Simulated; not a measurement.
# Ba_Li in LiF (Fm-3m), charge 0, part 2 of 2

Aim: the structure, spin and electronic states of Ba_Li in LiF (Fm-3m) with charge 0. The model is a cell of 54 host atoms with 1 Li taken out and 1 Ba put in.

Plane-wave PAW DFT, PBEsol; relaxation and single points of a defect supercell.

So far: The starting structure; Relaxation, PBEsol.

### 3. Single point

Level of this step: plane-wave PAW DFT, PBEsol; single point of a neutral defect supercell on the structure relaxed with PBEsol; PAW set soft_1.

Defect states can disperse in a cell of this size, so the energy is taken again at a 2×2×2 shifted mesh, on the relaxed structure. This run also reports how far each state near the gap is spread, and the spin density at the nuclei.

The sampling is now a 2×2×2 shifted mesh.

Contents of q0_M1.point/input.yaml:

```yaml
crystal:
  checkpoint: "../q0_M1.relax.run"
  host: checkpoint
basis:
  ecutwfc: 420
  xc_grid: 2
hamiltonian:
  xc: pbesol
  pseudopotentials: { kind: paw, paw: { folder: soft_1 }, xc_functional: pbe }
kpoints:
  mp_grid: { grid: [2, 2, 2], shift: [0.5, 0.5, 0.5] }
magnetization:
  spin_polarized: true
  initial_magnetization: 1
  spin_locking: { lock_magnetization: hard }
scf:
  occupations: { method: fermi_dirac, width: 0.01 }
  max_iter: 60
output:
  forces: true
  eigenvalues: true
  charged_corrections:
    epsilon: 2.09
    static_epsilon: 9.46
    defect_position: [0.666667, 0.666667, 0.333333]
  eigenstates: { localisation: true }
  populations: true
  efg: {}
  band_densities: [{ bands: [v1, v1] }, { bands: [c1, c1] }]
  write_density: true
  write_potential: true
  volumetric_format: npy
checkpoint:
  read: "../q0_M1.relax.run"
  write: "../q0_M1.point.run"
  compress: false
  write_wavefunctions: false
  write_every: 100000
```

The run is started by

```bash
> dft run input.yaml --threads 4 --pin off --max-ram 7536MiB --backend cpu --events-out ev --progress --plain --runs-dir out
```

Numbers of over 12 decimals in the logs are rounded to 6 here.

Log:

```text
[...]
crystal.checkpoint: the structure is that of <dir>, a `relax` run, at its step 12: its result, under pbesol at a charge of 0 e; 54 atoms read, 0 with a starting moment; crystal.structure_sha256 for this input is
Ba: output.efg is read without spin–orbit coupling, which moves field gradients at and beside such atoms by some per cent and up to a factor of two; PAW files take it under magnetization.noncollinear and magnetization.spin_orbit
[...]
Crystal: 54 atoms, lattice volume = 434.138 Å³
Basis set: ecut = 420 eV, 8441 PW (Γ), exchange–correlation on 120×120×120 points (8 copies of the dense FFT grid, shifted against one another)
Bands: 193, of which v1, the nominal top of the filled ones, is band 139 counted from 1 (138 counted from 0)
Symmetry: 1 space group operations
[...]
k-points: 4 of 8 (time reversal used)
[...]
Stability of the state it starts from, as read at its close in the collinear treatment: not read negative (Ritz values of 1 − χ₀K, real part plus size of imaginary part, from 1.1 to 1.3, by its mixing steps under no symmetry); [...]
Starting moments: Σ|m| = 1 μB on 54 of 54 sites; this step starts from the density that it was given
[...]
iter 1 solved again at ethr=9.21e-7 eV; its pass at ethr=3.10e-3 eV (dr2=2.55e-3 eV) is discarded
[...]
SCF iter   7: F=-32829.711332 eV  HF=-32829.711332 eV  |F-HF|=8.22e-10  |Δ(HF+E_count)|=   7.51e-9  Δρ=7.42e-7 (↑7.42e-7 ↓7.09e-7)  dr2=8.48e-9  dr2_m=2.03e-10  M=1.000 μB ∫|m|=1.023 μB  ethr=3.47e-11  ⟨swp⟩=6.5  Hψ=6518  notcnv=0
SCF 1 converged in 7 iterations: F = -32829.711332 eV  dr2 = 8.48e-9
[...]
SCF converged after 7 iterations
[...]
Magnetization: 1.0000 μB (139.0000 up, 138.0000 down)
Absolute magnetization: 1.0284 μB (∫|ρ↑−ρ↓|, with the PAW one-centre terms)
[...]
Per-site moments (μB) at R_I (Å): [(2.131100960591034e-5, 0.718747), (0.000353682, 0.790093), (0.000661465, 0.804148), [... 51 left out ...]
Free energy (F): -32829.711332 eV
[...]
Internal energy: -32829.711332 eV  (E = F + TS)
E sigma→0 (E₀):  -32829.711332 eV
Fermi energy:    10.539118 (↑ 10.580386, ↓ 6.777055) eV
[...]
--- Forces (eV/Å), atoms counted from 1 ---
  atom   1  Li    -0.00208693    -0.00368945    -0.01008286
  atom   2  F     -0.00064102    -0.00266036     0.00535798
  [... 12 atoms left out ...]
  atom  15  Li     0.00529323    -0.01842841    -0.01883372
  [... 12 atoms left out ...]
  atom  28  F     -0.00729620    -0.00752062    -0.04492173
  [... 3 atoms left out ...]
  atom  32  F     -0.00455675    -0.04367194    -0.00590055
  [... 1 atom left out ...]
  atom  34  F      0.04798203     0.00018784     0.00260537
  [... 4 atoms left out ...]
  atom  39  Li    -0.01959358     0.00569108    -0.01916332
  [... 4 atoms left out ...]
  atom  44  F     -0.04834860    -0.00255461    -0.00145793
  [... 1 atom left out ...]
  atom  46  F      0.00350563     0.04340280     0.00450808
  [... 2 atoms left out ...]
  atom  49  Li     0.02097813     0.01975566    -0.00571700
  atom  50  F      0.00447610     0.00472418     0.04491377
  atom  51  Ba     0.00073024     0.00036617    -0.00286560
  [... 3 atoms left out ...]
  max |Σ_I F_I| component: 7.80e-7 eV/Å
--- PAW observables at the nuclei: V_zz in 10²¹ V/m², potentials from the cell's mean, atoms counted from 1 ---
  [... 28 lines on atoms farther from the defect left out ...]
  atom  15  Li V_zz =    +0.087550   η = 0.2650   by run symmetry: allowed
            electrostatic potential = -167.626330 V   contact ρ = 93.021200 e/Å³   contact ρ_s (e/Å³): all electrons +0.118489, valence +0.117649
  [... 24 lines on atoms farther from the defect left out ...]
  atom  28  F  V_zz =    -2.927549   η = 0.3882   by run symmetry: allowed
[...]
atom  32  F  V_zz =    -2.929363   η = 0.3895   by run symmetry: allowed
[...]
atom  34  F  V_zz =    -2.923123   η = 0.3831   by run symmetry: allowed
[...]
atom  39  Li V_zz =    +0.088468   η = 0.2388   by run symmetry: allowed
[...]
atom  44  F  V_zz =    -2.925982   η = 0.3894   by run symmetry: allowed
[...]
atom  46  F  V_zz =    -2.922058   η = 0.3829   by run symmetry: allowed
[...]
atom  49  Li V_zz =    +0.089421   η = 0.2537   by run symmetry: allowed
[...]
atom  50  F  V_zz =    -2.927559   η = 0.3813   by run symmetry: allowed
[...]
atom  51  Ba V_zz =    +8.633961   η = 0.0381   by run symmetry: allowed
[...]
--- Band table (eV; the first three rows and the last of 8) ---
[...]
[... further k-points left out ...]
--- Löwdin populations: 54 sites ---
  site symbol       q [e]    m [muB]
     0     Li      2.2209     0.0006
     1      F      7.7227     0.0003
  [... 12 atoms left out ...]
    14     Li      2.2689     0.0448
  [... 12 atoms left out ...]
    27      F      7.7257     0.0075
  [... 3 atoms left out ...]
    31      F      7.7256     0.0075
  [... 1 atom left out ...]
    33      F      7.7254     0.0073
  [... 4 atoms left out ...]
    38     Li      2.2682     0.0440
  [... 4 atoms left out ...]
    43      F      7.7255     0.0075
  [... 1 atom left out ...]
    45      F      7.7255     0.0074
  [... 2 atoms left out ...]
    48     Li      2.2693     0.0454
    49      F      7.7256     0.0074
    50     Ba      8.1104     0.1183
  [... 3 atoms left out ...]
  spilling = 0.008110 (of n_electrons = 277.000000)
--- Band densities, each state counted as filled ---
  window                                       electrons  max residual (eV)  cut levels
  bands: [v1, v1]                    1.000000 + 1.000000             2.5e-4           0
  bands: [c1, c1]                    1.000000 + 1.000000             2.2e-4           0
```

Run time: 65 s. Hardware: 4 threads of Arm Neoverse V1, shared host; peak memory 2 GiB; 4 min of CPU time.

The column dr2 measures how far the density is from self-consistency, as an energy; F and HF (Harris–Foulkes) agree once it is small.

Under PBEsol at a 2×2×2 shifted mesh the largest force component on this structure is 0.05 eV/Å.

From eigenstates.tsv, first k-point; energies on the run's zero. The participation number counts the atoms that a state is spread over, of 54; bands count from 0.

```
spin  band  energy (eV)  occupation  participation  largest share on  share
down   132        1.952        1.00            9.6               F44   0.13
down   133        1.982        1.00           14.6               F44   0.11
down   134        1.983        1.00           16.3               F28   0.11
down   135        1.990        1.00           13.3               F24   0.12
down   136        2.417        1.00            8.6               F44   0.20
down   137        2.429        1.00            8.5               F28   0.19
down   138       11.017        0.00           22.5              Ba51   0.13
down   139       11.432        0.00            6.1              Ba51   0.38
down   140       11.436        0.00            6.0              Ba51   0.38
down   141       11.568        0.00           21.2              Ba51   0.18
down   142       12.263        0.00           50.8              Ba51   0.04
  up   133        1.960        1.00           17.4               F44   0.10
  up   134        1.961        1.00           18.2               F28   0.10
  up   135        1.983        1.00           15.1               F24   0.09
  up   136        2.395        1.00            8.7               F44   0.20
  up   137        2.406        1.00            8.6               F28   0.18
  up   138       10.002        1.00           10.5              Ba51   0.24
  up   139       11.246        0.00            6.1              Ba51   0.37
  up   140       11.248        0.00            6.1              Ba51   0.37
  up   141       11.346        0.00           44.0              Ba51   0.07
  up   142       12.162        0.00           36.1              Ba51   0.07
  up   143       12.306        0.00           45.2              Ba51   0.05
```

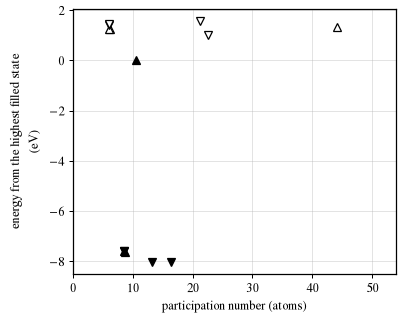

States next to the filling edge at the first k-point: energy against spread. Filled marks are occupied, open marks empty; triangles up and down are the spins.

Under PBEsol at the first k-point of a 2×2×2 shifted mesh, the highest filled state is spin up, spread over 11 of 54 atoms, and the lowest empty one, 1.01 eV above it, is spin down, spread over 23 of 54 atoms.

Löwdin populations of the atoms near the centre, and their excess over far atoms of the same element, which can also hold differences between inequivalent host sites (the log counts sites from 0):

```
atom  distance from the centre (Å)  electrons  excess
Ba51                          0.00      8.110       -
 F50                          2.37      7.726   0.003
 F32                          2.37      7.726   0.003
 F34                          2.37      7.725   0.003
 F44                          2.37      7.726   0.003
 F46                          2.37      7.726   0.003
 F28                          2.38      7.726   0.003
Li39                          2.95      2.268   0.046
```

The largest moments in the atoms' spheres: Ba51 0.08, F26 0.02, F52 0.01, Li33 0.01, Li45 0.01, Li49 0.01 μB.

Contact couplings A = (2/3) μ0 ge μB gN μN ρs / (2S h), for each element's most abundant magnetic isotope:

```
atom  isotope  distance from the centre (Å)  contact spin density (e/Å³)  A (MHz)
Ba51    137Ba                          0.00                         9.22    683.4
 F26      19F                          3.61                        0.941    586.8
 F52      19F                          3.61                        0.910    567.5
 F28      19F                          2.38                        0.243    151.2
 F32      19F                          2.37                        0.242    150.7
 F50      19F                          2.37                        0.241    150.3
 F46      19F                          2.37                        0.240    149.4
 F44      19F                          2.37                        0.239    149.2
 F34      19F                          2.37                        0.238    148.1
Li33      7Li                          2.96                        0.124     31.9
```

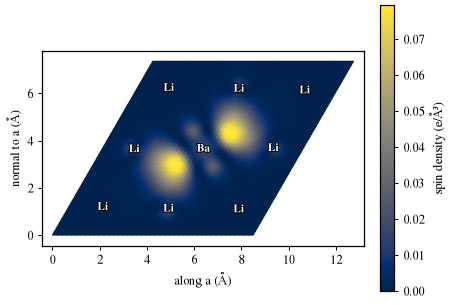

Spin density in the ac plane at fractional y = 0.667, through the centre, with atoms of Li and Ba within 0.45 Å of it.

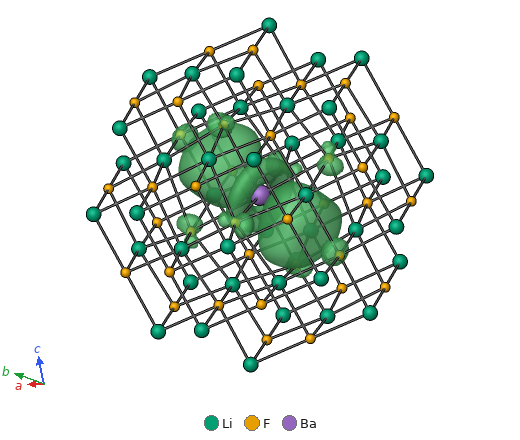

Surface of spin density = 0.016 e/Å³, which holds about 70 % of the integral of its size. Atoms within 5.5 Å of the centre are drawn.

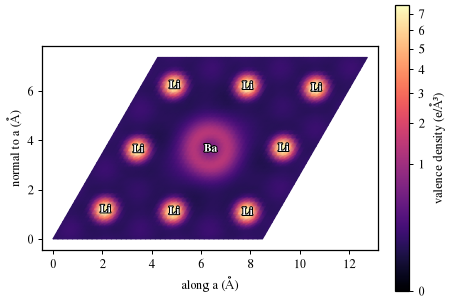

Valence density in the ac plane at fractional y = 0.667, through the centre, with atoms of Li and Ba within 0.45 Å of it. It is the smooth field of the valence electrons, not physical close to the nuclei. The colour scale is stretched toward low values.

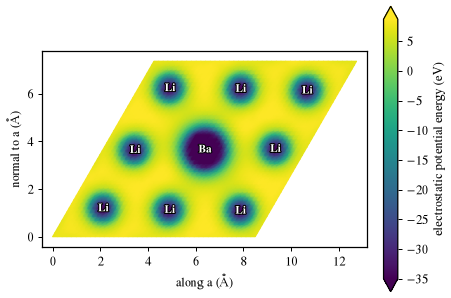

Electrostatic potential energy in the ac plane at fractional y = 0.667, through the centre, with atoms of Li and Ba within 0.45 Å of it. With pseudopotentials it is smooth inside the atoms' cores, unlike the true potential.

From the caveats of place-levels on the PBEsol run of this state at a 2×2×2 shifted mesh, each cut to its opening words:

- charge 0 (1 μB): its alignment with the host at atomic sites is doubtful: the cell is too small to show whether the defect's potential has decayed: take a larger one

### 4. Outcome

* charge: 0
* total moment: 1.00 μB, locked in the input
* energy gained in the first finished relaxation of this state as set up: 10.36 eV, from the randomly displaced start
* largest displacement from the ideal sites: 0.41 Å
* neighbours of Ba51: F 2.37, F 2.37, F 2.37, F 2.37, F 2.37, F 2.37 Å
* move of Ba51 off its site: 0.00 Å
* highest filled state at the first k-point: spin up, spread over 11 of 54 atoms
* lowest empty state at the first k-point: 1.01 eV above it, spin down, spread over 23 of 54 atoms
* largest contact hyperfine coupling: 683 MHz (137Ba, Ba51)

**Reading.** At charge 0 the cell relaxes by 10.36 eV from its start (a figure that depends in part on that start) in its first finished relaxation; after the last one (PBEsol) atoms stand up to 0.41 Å from the ideal sites; at the first k-point the highest filled state is spread over 11 of 54 atoms and the lowest empty one lies 1.01 eV above it. place-levels (PBEsol) holds charge 0 at 1 μB, and puts (+1/0) at 8.39 eV and (0/−1) at 9.13 eV above the valence top, with a gap of 9.06 eV. The energy fell by 10.356 eV from the randomly displaced start; against the sites as typed, F28 ends farthest off, by 0.41 Å, once the mean shift is taken out. Keep in mind: the images are only 8.5 Å apart; PBEsol makes the gap too small and tends to spread out bound carriers; spin–orbit coupling, which can matter with heavy atoms, is left out.

[Logs are printed without paths, hosts, clocks, repeated set-up lines and the standing remarks that a program may print on its own settings, such as how far it seeks lower states.]

[Hosts, paths, dates, database ids (printed as entryN), source tags and the programs' standing remarks are cut or masked in the printed files.]

[A defect's name tells the site on which it was built; relaxed atoms can leave that site.]

[For some hosts the program warned that the k-mesh of the response run may be too coarse for force constants and the static dielectric constant; such warnings are not shown here.]
